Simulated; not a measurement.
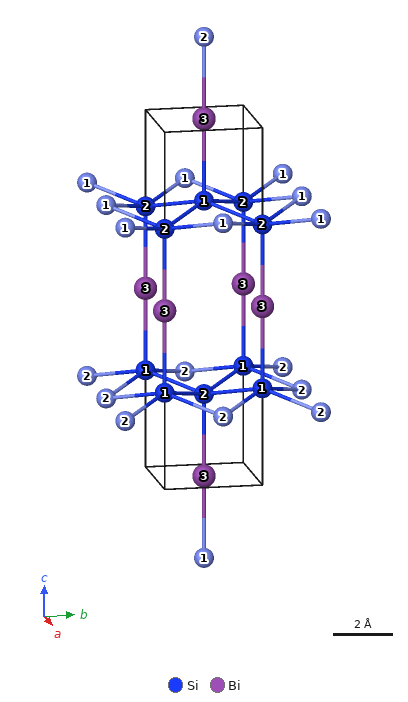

Fig. 1: The input geometry (ball-and-stick view of the cell 2 times as large as that of the calculation, set on its symmetry axes, seen slightly off an axis; neighbours outside the cell are drawn fainter; atoms are numbered from 1 in the order of the input). An atom can appear more than once, as a periodic image.

**BiSi2: single-point calculation**

- system: BiSi2 (I4/mmm, 3 atoms in the cell)
- method: DFT, PBE, plane waves, PAW, no spin polarisation

The structure was made by a generator, so it may or may not be a known phase. Figures and captions count atoms from 1; the log counts them from 0 in places.

**The input**
```yaml
crystal:
  lattice:
    - [-1.6946474832, 1.6946474832, 6.2414679574]
    - [1.6946474832, -1.6946474832, 6.2414679574]
    - [1.6946474832, 1.6946474832, -6.2414679574]
  atoms:
    - { symbol: Si, position: [0.2706137244, 0.2706137244, 0.0] }
    - { symbol: Si, position: [0.7293862756, 0.7293862756, 0.0] }
    - { symbol: Bi, position: [0.5, 0.5, 0.0] }
basis:
  ecutwfc: 420
kpoints:
  mp_grid: { grid: [16, 16, 16] }
hamiltonian:
  xc: pbe
scf:
  occupations: { method: gaussian, width: 0.1 }
  convergence: { dr2_threshold: 1.0e-08 }
output:
  forces: true
  eigenvalues: true
  stress: true
```

Run on 1 thread of Intel Xeon @ 2.50GHz (Skylake/Cascade Lake), 12 GiB of memory available, shared host.

Command:
```bash
dft run input.yaml --threads 1 --pin off --max-ram 2560MiB --backend cpu --events-out ev --progress --plain --runs-dir out
```

**The program's output**
```
Warning: output.stress: scf.convergence.dr2_threshold = 1e-8 eV is looser than the 3e-10 eV advised for a printed stress (1e-10 eV for each atom of the cell: 3). What an SCF threshold leaves in a stress goes as its square root, and in the free energy as the threshold itself, and one threshold admits the most on a small cell: of the crystals measured, under no hybrid functional and no lock of the moments, on runs that ended without the residual-converged pass, on stresses that held no estimate of that error, the worst erred by over 100 MPa in a component at 1e-7 eV an atom and by under 5 at 1e-10. Set scf.convergence.dr2_threshold to 3e-10 eV or tighter. The threshold is an SCF's pass mark: one that does not reach it within its budget of iterations ends unconverged, or closes short of it on a stop that the run arms, and scf.convergence.dr2_threshold's page says what that costs each kind of run
basis.fft_grid_basis auto: the FFT boxes are laid along the combinations [[1, 0, 1], [0, 1, 1], [0, 0, 1]] of the cell's own vectors, 3.389, 3.389 and 6.686 Å long. The dense box has 24×24×45 points. Along the cell's own vectors, as sized, it would have 45×45×45, 3.52 times as many. Of the 16 symmetry operations that the crystal satisfies within crystal.symmetry.tolerance (time reversal apart; of a slab, those that keep its plane) the dense box along the cell's own vectors carries 16, and the one as laid loses 12 of those. basis.fft_grid_basis: typed keeps the cell's own vectors: state it where this run's energies or levels are differenced outside the engine with another run's, or held beside a run that keeps those vectors.
Engine: dft, x86_64-unknown-linux-gnu
Pseudopotentials: kind: paw
Pseudopotential: Si, paw, valence charge 4, recommended cutoff 420 eV (normal), Si.paw
Pseudopotential: Bi, paw, valence charge 15, recommended cutoff 420 eV (normal), Bi.paw
Functional definition: PBE
  parameter kappa = 0.804
  parameter beta = 0.06672455060314922
  exchange = pbe_x(kappa = kappa, mu = beta*pi^2/3)
  correlation = pbe_c(beta = beta)
Crystal: 3 atoms, lattice volume = 71.698 Å³
Basis set: ecut = 420 eV, 1405 PW (Γ), FFT grids on a1+a3, a2+a3, a3, exchange–correlation on 48×48×90 points (8 copies of the dense FFT grid, shifted against one another)
Bands: 16, of which v1, the nominal top of the filled ones, is band 12 counted from 1 (11 counted from 0)
Symmetry: 16 space group operations
Space group: I4/mmm (ITA 139), of the structure as read, at distance tolerance 4.2e-5 Å
k-points: 349 of 4096
Non-local potential: Si, projectors of the file, l = 0: 2, l = 1: 2, l = 2: 2
Non-local potential: Bi, projectors of the file, l = 0: 2, l = 1: 2, l = 2: 2, l = 3: 2
PAW form: soft (Blöchl's): semilocal exchange-correlation on the pseudo side does not see the compensation charge
PAW one-centre angular grid: Si, 110 points (default); XC on 64 Gauss nodes
PAW one-centre angular grid: Bi, 590 points (default); XC on 64 Gauss nodes
Initial density: superposition of atomic densities (neutral atoms: chi_scale 0, normalization atom), corrected by the library's trained network
Initial wavefunctions: pseudopotential atomic-orbital guess
Functional: x = pbe(κ = 0.804, μ = 0.2195149727645171), c = pbe(β = 0.06672455060314922)
SCF iter   1: F=—  HF=-13667.073296 eV  |F-HF|=—  |Δ(HF+E_count)|=         —  Δρ=1.80e-3  dr2=9.30e-3  ethr=1.77e-3  ⟨swp⟩=5.6  Hψ=31605  notcnv=0
preconditioner: auto → Kerker (q_TF=auto, 2.257 Å⁻¹)  [metal: Δε(μ)=0.017 eV  Ē_g=8.235 eV  σ=0.100 eV  W_gap=0.09  n_scr=12 (ndim 8)  ℏωp=15.8 eV  f_vac=0.000  D(μ)=1.22/eV (n_scr^D=2)]
SCF iter   2: F=—  HF=-13667.071770 eV  |F-HF|=—  |Δ(HF+E_count)|=   1.53e-3  Δρ=1.11e-3  dr2=3.15e-3  ethr=4.04e-5  ⟨swp⟩=1.0  Hψ=8391  notcnv=0
SCF iter   3: F=—  HF=-13667.071425 eV  |F-HF|=—  |Δ(HF+E_count)|=   3.45e-4  Δρ=3.75e-4  dr2=1.97e-4  ethr=1.37e-5  ⟨swp⟩=2.6  Hψ=7518  notcnv=0
SCF iter   4: F=—  HF=-13667.071398 eV  |F-HF|=—  |Δ(HF+E_count)|=   2.75e-5  Δρ=1.77e-4  dr2=2.75e-5  ethr=8.55e-7  ⟨swp⟩=2.0  Hψ=7350  notcnv=0
SCF iter   5: F=—  HF=-13667.071393 eV  |F-HF|=—  |Δ(HF+E_count)|=   4.99e-6  Δρ=6.76e-5  dr2=3.96e-6  ethr=1.20e-7  ⟨swp⟩=2.0  Hψ=9319  notcnv=0
SCF iter   6: F=—  HF=-13667.071389 eV  |F-HF|=—  |Δ(HF+E_count)|=   4.27e-6  Δρ=1.47e-5  dr2=2.79e-7  ethr=1.72e-8  ⟨swp⟩=2.1  Hψ=8877  notcnv=0
SCF iter   7: F=-13667.071389 eV  HF=-13667.071389 eV  |F-HF|=3.51e-9  |Δ(HF+E_count)|=   6.66e-9  Δρ=2.71e-6  dr2=7.59e-9  ethr=4.35e-11  ⟨swp⟩=6.1  Hψ=30194  notcnv=0
SCF 1 converged in 7 iterations: F = -13667.071389 eV  dr2 = 7.59e-9
  greatest PAW one-centre occupation: 0.988 electrons in one spin orbital (limit 2), on the Bi atom at site 2 (counted from 0), in its partial waves of l = 2
SCF converged after 7 iterations
Free energy (F): -13667.071389 eV
Harris-Foulkes:  -13667.071389 eV  (|F-HF|=3.51e-9)
Internal energy: -13667.065880 eV  (E = F + TS)
E sigma→0 (E₀):  -13667.068634 eV
Entropy (-TS):   -0.005508 eV (-1.836 meV/atom)
Fermi energy:    8.417632 eV
--- Per-component energies (eV) ---
  E_band       = -100.265518
  E_kinetic    = 381.275597
  E_local      = -1781.950401  (includes V_loc(G=0)·N_el)
  E_nonlocal   = 611.525009
  E_hartree    = 608.271793
  E_xc         = -261.062455
  E_vxc        = -236.944553  (∫ρ·V_xc dr)
  E_paw        = -11688.260075  (= ΣΔE_a)
  E_vpaw       = -290.715966  (= ΣTr[D̂ρ^β])
  E_aug_tail   = -0.000416  (compensation charges beyond the density's cutoff)
  E_ewald      = -1536.864931
  E_smearing   = -0.005508  (= −TS)
  E_closure    = -0.000000  (closes the sum)
  Σ components = -13667.071389   (vs F -13667.071389, Δ=0.00e0)
--- Forces (eV/Å), atoms counted from 1 ---
  atom   1  Si    -0.00000000     0.00000000    -0.02213659
  atom   2  Si    -0.00000000    -0.00000000     0.02213659
  atom   3  Bi     0.00000000    -0.00000000     0.00000000
  max |Σ_I F_I| component: 1.04e-17 eV/Å
--- Stress (GPa, compression-positive) ---
       -0.104036      -0.000000       0.000000
       -0.000000      -0.104036       0.000000
        0.000000      -0.000000       0.177928
  P = ⅓ Tr σ = -0.0100 GPa (-0.100 kbar)
--- Band table (eV; the first three rows and the last of 349) ---
  k-point 0: bands = ["-14.4011", "-14.3246", "-14.2121", "-14.2121", "-14.1905", "-4.2763", "-2.1281", "2.5745", "7.6329", "7.6329", "9.7039", "11.4542", "11.4542", "11.5343", "11.7559", "12.2264"]
  k-point 1: bands = ["-14.3904", "-14.3203", "-14.2144", "-14.2142", "-14.1947", "-4.1873", "-2.0412", "2.6467", "7.0275", "7.2114", "10.4359", "10.6942", "10.9860", "11.8756", "12.1402", "12.4358"]
  k-point 2: bands = ["-14.3598", "-14.3083", "-14.2208", "-14.2202", "-14.2066", "-3.9229", "-1.7822", "2.8447", "6.0884", "6.3654", "9.5554", "9.9972", "11.5476", "12.3675", "12.4409", "13.5362"]
  k-point 348: bands = ["-14.4011", "-14.3238", "-14.2121", "-14.2121", "-14.1905", "-3.6254", "-3.3081", "5.5866", "6.0971", "7.5313", "7.5313", "9.7244", "11.5049", "12.0541", "12.0541", "14.3880"]
```

**Results in brief**

| quantity | value |
| --- | --- |
| outcome | converged |
| space group (tolerance 0.01 Å) | I4/mmm (139) |
| electrons treated | 23 |
| free energy | −13667.0714 eV |
| Fermi energy | 8.418 eV |
| gap on the k-point mesh | none (metallic) |
| pressure | −0.01 GPa |
| largest force (length of the vector) | 0.022 eV/Å |
| wall time | 31 s |
| peak memory | 0.64 GiB |

**Remarks**

Settings chosen away from the usual ones: scf.convergence.dr2_threshold set to 1e-08; kpoints.mp_grid.grid set to [16, 16, 16] (from [20, 20, 20]). These settings are looser than, or depart from, a standard set-up, so the numbers are not reference values for this system. The program warns: the SCF threshold is looser than advised for the printed stress. Spin–orbit coupling is left out, which matters for Bi.
